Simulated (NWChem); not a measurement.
# S2O (Disulfur monoxide): HF/def2-TZVP

Aim: the vertical ionisation energy of S2O (Disulfur monoxide) at HF/def2-TZVP, from 2 runs. 

The calculation is run with NWChem 7.3.0.

2 further runs of the same task are left out: 2 set aside as unsound or not needed. Runs told in other sessions of the task aren't counted.

**The experiment to reproduce.**

From NIST CCCBDB, for the gas: dipole moment 1.47 D.

The results are compared with them further down.

**1. The structure to begin with**

The species is S2O (3 atoms), meant as a singlet with charge 0. As SMILES, `O=S=S`. Geometry: relaxed at PBE0-D4/def2-TZVP.

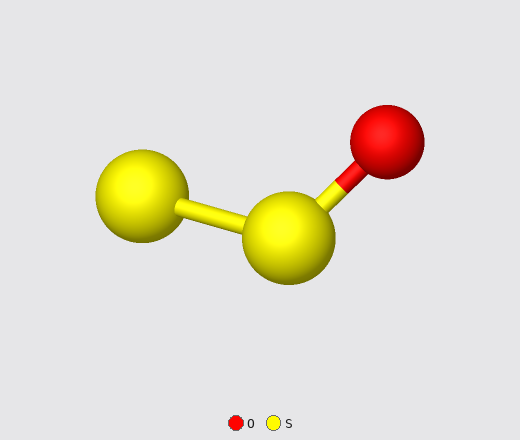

Viewed from a chosen angle; oxygen red, sulfur yellow.

**2. Energy and gradient at HF/def2-TZVP**

Contents of run.py:

```python
from ase import Atoms
from ase.calculators.nwchem import NWChem

system = Atoms(['O', 'S', 'S'], positions=[
    [0.451630, 1.204020, 0.493170],
    [0.529120, -0.205510, 0.148940],
    [-0.980740, -0.998510, -0.642110],
])

calc = NWChem(
    label='sp',
    theory='scf',
    memory='2200 mb',
    basis='def2-TZVP',
    basispar='spherical bse',
    scf={'nopen': '0', 'rhf': None, 'thresh': '1e-08', 'maxiter': '80'},
)
system.calc = calc

forces = system.get_forces()
print(f"energy = {system.get_potential_energy():.6f} eV")
print("forces (eV/A):")
for s, f in zip(system.symbols, forces):
    print(f"{s:2s} {f[0]:10.5f} {f[1]:10.5f} {f[2]:10.5f}")
print("dipole (e A):", system.get_dipole_moment().round(4))
```

Started as:

```bash
$ export ASE_NWCHEM_COMMAND="nwchem PREFIX.nwi > PREFIX.nwo"
$ python run.py
```

What it wrote:

```text
energy = -23672.059912 eV
forces (eV/A):
O     0.06829   -2.59157   -0.66144
S    -0.92714    2.07128    0.19309
S     0.85880    0.52029    0.46835
dipole (e A): [ 0.1158 -0.3692 -0.0534]
```

The calculator wrote sp.nwi:

```
title "sp"

permanent_dir sp

scratch_dir sp

start sp

geometry units angstrom nocenter noautosym noautoz
  O  4.5162999999999998e-01 1.2040200000000001e+00 4.9317000000000000e-01
  S  5.2912000000000003e-01 -2.0551000000000000e-01 1.4893999999999999e-01
  S  -9.8073999999999995e-01 -9.9851000000000001e-01 -6.4210999999999996e-01
end

memory 2200 mb

basis spherical bse noprint
   * library def2-TZVP
end

scf
  nopen 0
  rhf
  thresh 1e-08
  maxiter 80
end

task scf gradient
```

sp.nwo:

```text
Northwest Computational Chemistry Package (NWChem) 7.3.0
             --------------------------------------------------------

           Job information
           ---------------

    nwchem branch   = 7.3.0
    use scalapack   = T
    input           = sp.nwi
    prefix          = sp.
    data base       = sp/sp.db
    status          = startup
    nproc           =        1

           Memory information
           ------------------

    heap     =     72089598 doubles =      550.0 Mbytes
    stack    =     72089595 doubles =      550.0 Mbytes
    global   =    144179200 doubles =     1100.0 Mbytes (distinct from heap & stack)
    total    =    288358393 doubles =     2200.0 Mbytes
    verify   = yes
    hardfail = no

           Directory information
           ---------------------

  0 permanent = sp
  0 scratch   = sp

[... 108 lines left out ...]
 Convergence threshold     :          1.000E-08
[... 12 lines left out ...]
       Final RHF  results
[... 3 lines left out ...]
      One-electron energy =  -1484.917272466705
[... 1 line left out ...]
 Nuclear repulsion energy =    142.341734551369
[... 38 lines left out ...]
                       ROHF Final Molecular Orbital Analysis
[... 217 lines left out ...]
                              NWChem Gradients Module
                              -----------------------

                                        sp

  wavefunction    =   RHF

                         RHF ENERGY GRADIENTS

    atom               coordinates                        gradient
                 x          y          z           x          y          z
   1 O       0.853457   2.275268   0.931956   -0.001328   0.050398   0.012863
   2 S       0.999892  -0.388358   0.281456    0.018030  -0.040280  -0.003755
   3 S      -1.853330  -1.886910  -1.213412   -0.016701  -0.010118  -0.009108

                 ----------------------------------------
                 |  Time  |  1-e(secs)   |  2-e(secs)   |
                 ----------------------------------------
                 |  CPU   |       0.01   |       6.94   |
                 ----------------------------------------
                 |  WALL  |       0.01   |       6.94   |
                 ----------------------------------------

 Task  times  cpu:       39.2s     wall:       39.2s
 Total times  cpu:       39.3s     wall:       39.3s
```

It took 41 s on 1 thread of Intel Xeon Platinum 8223CL at 3.00GHz (Skylake/Cascade Lake), shared host; peak memory 0.12 GiB.

**3. The doublet cation: a single-point energy at UHF/def2-TZVP**

Contents of a.nw:

```
start a
title "OS2 energy"
memory stack 880 mb heap 220 mb global 1100 mb
charge 1

geometry noautosym nocenter noautoz
 O      0.451630     1.204020     0.493170
 S      0.529120    -0.205510     0.148940
 S     -0.980740    -0.998510    -0.642110
end

basis "ao basis" spherical bse
 * library def2-TZVP
end

scf
 nopen 1
 uhf
 thresh 1e-08
 maxiter 80
 print medium
end

task scf energy
```

Started as:

```bash
$ nwchem a.nw > a.out
```

What it wrote:

```text
[...]
  functions       =   105
[...]
  wavefunction    = UHF
[...]
         Total SCF energy =   -869.592338211515
      One electron energy =  -1473.577635050130
      Two electron energy =    461.643562287246
 Nuclear repulsion energy =    142.341734551369
                       Sz =      0.5000
                 Sz(Sz+1) =      0.7500
                      S^2 =      1.3086
[...]
```

Run time: 2.2 min. Hardware: 1 thread of Intel Xeon Platinum 8223CL at 3.00GHz (Skylake/Cascade Lake), shared host; peak memory 0.1 GiB.

**4. What came out**

At HF/def2-TZVP:

```
                                          quantity          value
                         singlet S2O: total energy  -869.93216 Eh
                        singlet S2O: dipole moment         1.88 D
                          singlet S2O: HOMO energy      -11.02 eV
                          singlet S2O: LUMO energy       -0.61 eV
                        singlet S2O: HOMO–LUMO gap       10.42 eV
             singlet S2O: largest force on an atom     2.676 eV/Å
                      doublet cation: total energy  -869.59234 Eh
doublet cation: HOMO energy (highest over α and β)      -19.08 eV
 doublet cation: LUMO energy (lowest over α and β)       -8.13 eV
                              doublet cation: ⟨S²⟩          1.309
vertical ionisation energy (to the doublet cation)       9.247 eV
```

**Reading.** The vertical ionisation energy comes to 9.25 eV (213 kcal/mol). The largest force (singlet S2O) is 2.68 eV/Å: the shape isn't a stationary point for this species at this level. The negative HOMO energy of the first species, 11.02 eV, lies 1.78 eV above that difference. At HF/def2-TZVP: The measured dipole moment is 1.47 D (NIST CCCBDB); the computed value is 0.41 D (28 %) too high. ⟨S²⟩ (doublet cation) is 1.31 where a pure doublet has 0.75: the reference is spin-contaminated. Mulliken charges (doublet cation) run from -0.19 on O1 to +0.69 on S2.
